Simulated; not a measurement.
# V_Zn-H in ZnS (F-43m), charge −1, part 2 of 2

Wanted: the geometry of V_Zn-H at charge −1 in ZnS (F-43m), and the states that it brings. We take a cell of 54 host atoms with 1 Zn taken out and 1 H put in.

Plane-wave PAW DFT, r2SCAN; relaxation and single points of a defect supercell at fixed charge in a uniform background.

So far. Step 2 (Geometry, r2SCAN): Neighbours of the added atoms: H54: S22 1.36, S40 2.82, S24 2.83 Å.

## 3. Levels and charges at this geometry

Level of this step: plane-wave PAW DFT, r2SCAN; single point of a charged defect supercell on the structure relaxed with r2SCAN; PAW set soft_1.

The relaxed structure is kept and the sampling changed to a 2×2×2 shifted mesh. This run also reports how far each state near the gap is spread.

The sampling is now a 2×2×2 shifted mesh.

qm1.point/input.yaml

```yaml
crystal:
  checkpoint: "../qm1.relax.run"
  host: checkpoint
total_charge: -1
basis:
  ecutwfc: 500
  xc_grid: 2
hamiltonian:
  xc: r2scan
  pseudopotentials: { kind: paw, paw: { folder: soft_1 } }
kpoints:
  mp_grid: { grid: [2, 2, 2], shift: [0.5, 0.5, 0.5] }
scf:
  occupations: { method: fermi_dirac, width: 0.01 }
  max_iter: 100
output:
  forces: true
  eigenvalues: true
  charged_corrections:
    epsilon: 6.09
    static_epsilon: 9.21
    defect_position: [0.666667, 0.333333, 0.666667]
  eigenstates: { localisation: true }
  populations: true
  band_densities: [{ bands: [v1, v1] }, { bands: [c1, c1] }]
  write_density: true
  write_potential: true
  volumetric_format: npy
  elf: true
checkpoint:
  read: "../qm1.relax.run"
  write: "../qm1.point.run"
  compress: false
  write_wavefunctions: false
  write_every: 100000
```

The run is started by

```bash
dft run input.yaml --threads 4 --pin off --max-ram 15073MiB --backend cpu --events-out ev --progress --plain --runs-dir out
```

Numbers of over 12 decimals in the logs are rounded to 6 here.

What it wrote:

```text
[...]
crystal.checkpoint: the structure is that of <dir>, a `relax` run, at its step 6: its result, under r2scan at a charge of -1 e; 54 atoms read, 0 with a starting moment; crystal.structure_sha256 for this input is
[...]
Crystal: 54 atoms, lattice volume = 1057.178 Å³
Basis set: ecut = 500 eV, 26813 PW (Γ), exchange–correlation on 180×180×180 points (8 copies of the dense FFT grid, shifted against one another)
Bands: 292, of which v1, the nominal top of the filled ones, is band 238 counted from 1 (237 counted from 0)
Symmetry: 1 space group operations
[...]
k-points: 4 of 8 (time reversal used)
[...]
Stability of the state it starts from, as read at its close in the unpolarized treatment: not read negative (Ritz values of 1 − χ₀K, real part plus size of imaginary part, from 1.0 to 1.6, by its mixing steps under no symmetry)
[...]
SCF iter   7: F=-110984.746896 eV  HF=-110984.746896 eV  |F-HF|=1.14e-8  |Δ(HF+E_count)|=   7.13e-7  Δρ=2.55e-6  dr2=5.21e-8  dr2_τ=2.91e-9  ethr=2.10e-11  ⟨swp⟩=18.8  Hψ=12161  notcnv=0
SCF 1 converged in 7 iterations: F = -110984.746896 eV  dr2 = 5.21e-8
[...]
SCF converged after 7 iterations
Free energy (F): -110984.746896 eV
[...]
Internal energy: -110984.746896 eV  (E = F + TS)
E sigma→0 (E₀):  -110984.746896 eV
Fermi energy:    7.054445 eV
[...]
--- Forces (eV/Å), atoms counted from 1 ---
  atom   1  Zn     0.02415625     0.03376413     0.02052814
  atom   2  S     -0.01603034    -0.03035692    -0.03653302
  [... 8 atoms left out ...]
  atom  11  Zn     0.02417255     0.03119354     0.03001753
  [... 10 atoms left out ...]
  atom  22  S     -0.01881667    -0.01145347    -0.02492942
  [... 1 atom left out ...]
  atom  24  S     -0.04513111    -0.06870791     0.08227831
  [... 3 atoms left out ...]
  atom  28  S     -0.06077330     0.07252031    -0.05380327
  [... 6 atoms left out ...]
  atom  35  Zn     0.04418308     0.01936400     0.01571651
  [... 4 atoms left out ...]
  atom  40  S      0.08388804    -0.04754463    -0.06640600
  [... 2 atoms left out ...]
  atom  43  Zn     0.02614069     0.02917436     0.02303798
  [... 6 atoms left out ...]
  atom  50  Zn     0.02228512     0.01829205     0.03411931
  [... 1 atom left out ...]
  atom  52  Zn     0.03455957     0.02370653     0.03478567
  [... 1 atom left out ...]
  atom  54  H      0.02222430     0.01270405     0.01862807
  max |Σ_I F_I| component: 1.17e-3 eV/Å
--- Charged-cell corrections in eV (Makov–Payne, q = -1.000 e, ε = 6.090 of the electrons, 9.210 with the ions) ---
[...]
E_corr1          = +0.335193  (monopole, q²α_M/2εL)
  F Makov-Payne    = n/a  (the rows are of the electrons' constant alone; dft place-levels tells what screens the charge)
[...]
--- Band table (eV) ---
[...]
[... further k-points left out ...]
--- Löwdin populations: 54 sites ---
  site symbol       q [e]
     0     Zn     10.6806
     1      S      7.1409
  [... 8 atoms left out ...]
    10     Zn     10.6844
  [... 10 atoms left out ...]
    21      S      6.6595
  [... 1 atom left out ...]
    23      S      7.1228
  [... 3 atoms left out ...]
    27      S      7.1226
  [... 6 atoms left out ...]
    34     Zn     10.6824
  [... 4 atoms left out ...]
    39      S      7.1222
  [... 2 atoms left out ...]
    42     Zn     10.6844
  [... 6 atoms left out ...]
    49     Zn     10.6823
  [... 1 atom left out ...]
    51     Zn     10.6845
  [... 1 atom left out ...]
    53      H      0.8327
  spilling = 0.010729 (of n_electrons = 476.000000)
--- Band densities, each state counted as filled ---
  window                                       electrons  max residual (eV)  cut levels
  bands: [v1, v1]                               2.000000             1.9e-9           0
  bands: [c1, c1]                               2.000000             2.1e-4           0
```

Run time: 2.9 min. Hardware: 4 threads of Arm Neoverse V2, shared host; peak memory 7 GiB.

Under r2SCAN at a 2×2×2 shifted mesh the largest force component on this structure is 0.08 eV/Å.

From eigenstates.tsv, first k-point; energies on the run's zero. The participation number counts the atoms that a state is spread over, of 54; bands count from 0.

```csv
spin,band,energy (eV),occupation,participation,largest share on,share
both,232,4.822,2.00,32.3,S53,0.07
both,233,4.825,2.00,40.9,S28,0.04
both,234,5.081,2.00,28.3,S40,0.11
both,235,5.082,2.00,28.4,S28,0.09
both,236,5.559,2.00,10.1,S40,0.26
both,237,5.560,2.00,9.9,S28,0.21
both,238,8.543,0.00,50.4,Zn33,0.03
both,239,9.180,0.00,42.1,S22,0.05
both,240,9.462,0.00,37.7,Zn21,0.06
both,241,9.583,0.00,45.4,Zn21,0.04
both,242,9.588,0.00,45.5,Zn41,0.04
```

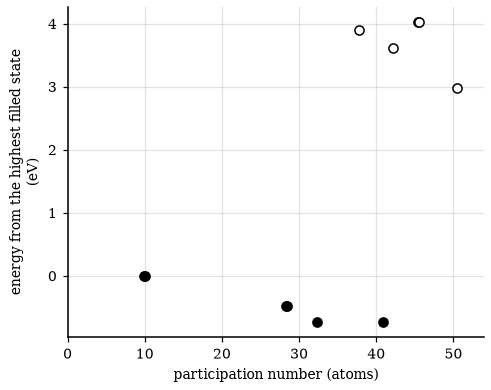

States next to the filling edge at the first k-point: energy against spread. Filled marks are occupied, open marks empty.

Under r2SCAN at the first k-point of a 2×2×2 shifted mesh, the highest filled state is spread over 10 of 54 atoms, and the lowest empty one, 2.98 eV above it, is spread over 50 of 54 atoms.

Valence electrons by atom (Löwdin), nearest atoms first, with the excess over far atoms of the same element, which can also hold differences between inequivalent host sites (the log counts sites from 0):

```csv
atom,distance from the centre (Å),electrons,excess
H54,1.11,0.833,-
S28,2.27,7.123,-0.022
S24,2.27,7.123,-0.022
S40,2.27,7.122,-0.023
S22,2.47,6.659,-0.485
Zn43,3.71,10.684,0.004
Zn52,3.71,10.684,0.005
Zn11,3.71,10.684,0.004
```

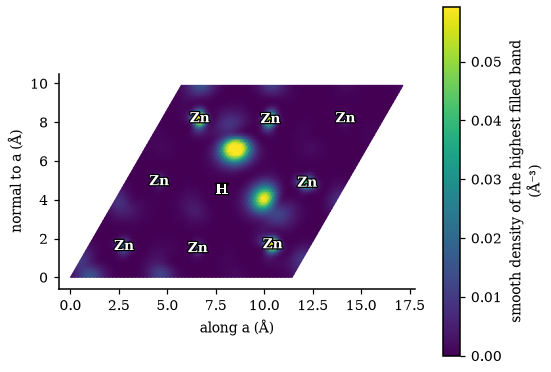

Smooth density of the highest filled band in the ac plane at fractional y = 0.333, through the centre, with atoms of Zn and H within 0.45 Å of it.

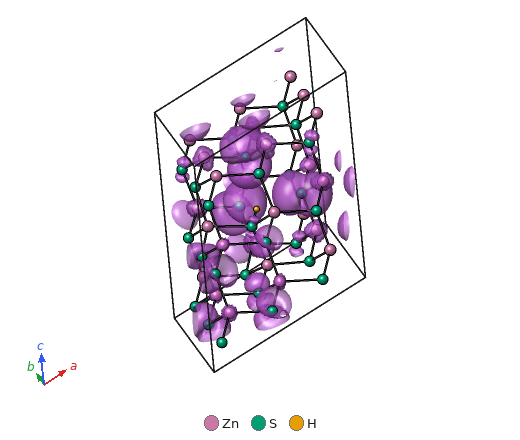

Surface of smooth density of the highest filled band = 0.0062 Å⁻³, which holds about 70 % of the integral of its size.

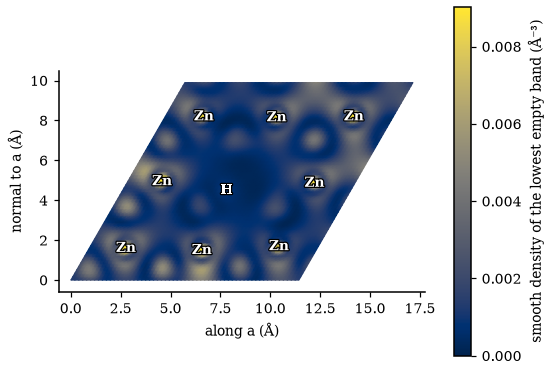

Smooth density of the lowest empty band in the ac plane at fractional y = 0.333, through the centre, with atoms of Zn and H within 0.45 Å of it.

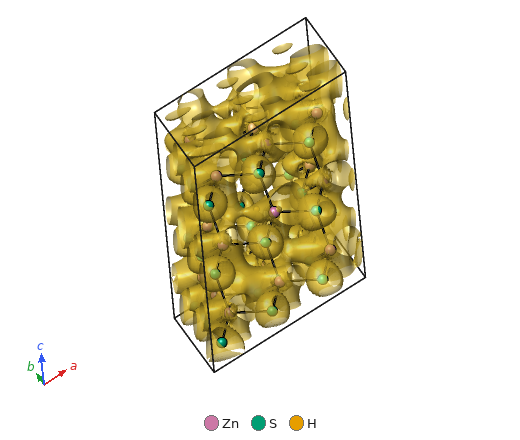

Surface of smooth density of the lowest empty band = 0.0019 Å⁻³, which holds about 70 % of the integral of its size.

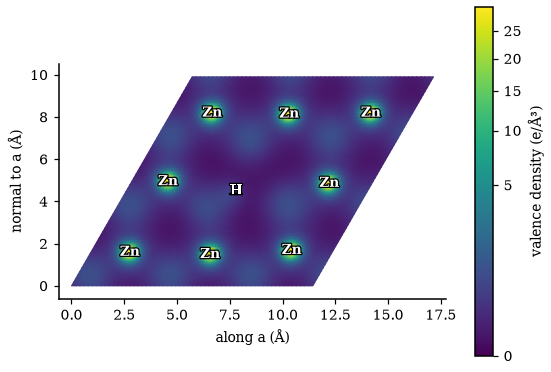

Valence density in the ac plane at fractional y = 0.333, through the centre, with atoms of Zn and H within 0.45 Å of it. It is the smooth field of the valence electrons, not physical close to the nuclei. The colour scale is stretched toward low values.

From the caveats of place-levels on the r2SCAN run of this state at a 2×2×2 shifted mesh, each cut to its opening words:

- charge −1: it parts from the run at its places by a charge that spreads by about 2.3 Å along one vector (1.6 Å or more is wide), by its potential at epsilon 6.09, taken [...]

## 4. Results

```json
{"charge": "−1", "total moment": "none, the run has no spin polarisation", "energy gained in the first finished relaxation of this state as set up": "1.11 eV, from the start as set up", "largest displacement from the places given at the start": "0.27 Å", "atoms nearest to the centre": "H 1.11, S 2.27, S 2.27, S 2.27, S 2.47, Zn 3.71, Zn 3.71, Zn 3.71, Zn 3.76, Zn 3.76, Zn 3.76, Zn 3.76, Zn 3.76, Zn 3.76 Å", "highest filled state at the first k-point": "spread over 10 of 54 atoms", "lowest empty state at the first k-point": "2.98 eV above it, spread over 50 of 54 atoms"}
```

In words: At charge −1 the cell relaxes by 1.11 eV from its start (a figure that depends in part on that start) in its first finished relaxation; after the last one (r2SCAN) atoms stand up to 0.27 Å from the places given at the start; at the first k-point the highest filled state is spread over 10 of 54 atoms and the lowest empty one lies 2.98 eV above it. place-levels (r2SCAN) holds charge −1 at 0 μB (lowest) and 2 μB (3.59 eV over the lowest), and puts (0/−1) at 0.28 eV above the valence top, with a gap of 2.70 eV. The energy fell by 1.106 eV from the randomly displaced start; against the sites as typed, H54 ends farthest off, by 0.27 Å, once the mean shift is taken out. Against a neutral run at the same places, place-levels reads the difference in charge as wide (2.31 Å where it is widest against the cell, wide from 1.62 Å); the carrier so read can be that of either run. Limits: r2SCAN makes the gap too small and tends to spread out bound carriers.

[Logs are printed without paths, hosts, clocks, repeated set-up lines and the standing remarks that a program may print on its own settings, such as how far it seeks lower states.]

[Hosts, paths, dates, database ids (printed as entryN), source tags and the programs' standing remarks are cut or masked in the printed files.]

[A defect's name tells the site on which it was built; relaxed atoms can leave that site.]

[For some hosts the program warned that the k-mesh of the response run may be too coarse for force constants and the static dielectric constant; such warnings are not shown here.]
